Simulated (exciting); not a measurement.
The Cu L₃ edge of atom 1 in Cu2O (Cuprite), space group Pn-3m, with 2 O at 1.84 Å (linear, site symmetry -3m), was computed at 2 levels: exchange and screened direct term (singlet BSE) and independent particles. Common settings: exciting, all-electron LAPW+lo, LDA, 4×4×4 shifted k points, 28 conduction bands, |G+q| up to 3 bohr⁻¹ (2 in the exchange term), full RPA screening with nempty = 54, Lorentzian half width 0.45 eV.

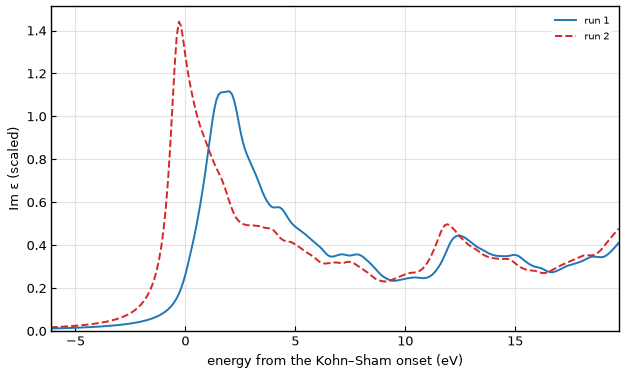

Energy from the Kohn–Sham onset, core level to the lowest empty state found on the meshes used; all runs on one relative scale.

The database entry behind the starting cell differs from later determinations by our own check (0.1 to 0.3 % short, probably kX units), so it need not match the best structure at ambient conditions.

**Question.** Which run is which, and why?

Run 1: independent particles; highest local maximum in the window at 2.0 eV. Run 2: exchange and screened direct term (singlet BSE); highest local maximum in the window at -0.3 eV. The attractive direct term pulls weight down: the curves pass 0.22 at -0.1 and -1.5 eV in the order of the runs. Fine structure above the first lines is partly noise of the 64-point mesh.

Measured cost of this study's runs, whether or not they are used above (exciting, LDA, LAPW, Cu2O, 6 atoms, k-mesh 4×4×4), on shared hosts:

| run | empty bands | hardware | runs | wall time |
| --- | --- | --- | --- | --- |
| SCF | – | 4 MPI ranks of Arm Neoverse V2 | 2 | 1.8 to 1.9 min each |
| core-level BSE | 28 | 4 MPI ranks of Arm Neoverse V2 | 1 | 25 min |
| independent-particle core spectrum, from stored matrix elements | 28 | 4 threads of Arm Neoverse V2 | 1 | 1.5 s |

Each time is that of one step. Some steps read the files of earlier runs, which need not all be listed here.

[Hosts, paths, dates, database ids (printed as entryN), source tags and the programs' standing remarks are cut or masked in the printed files.]
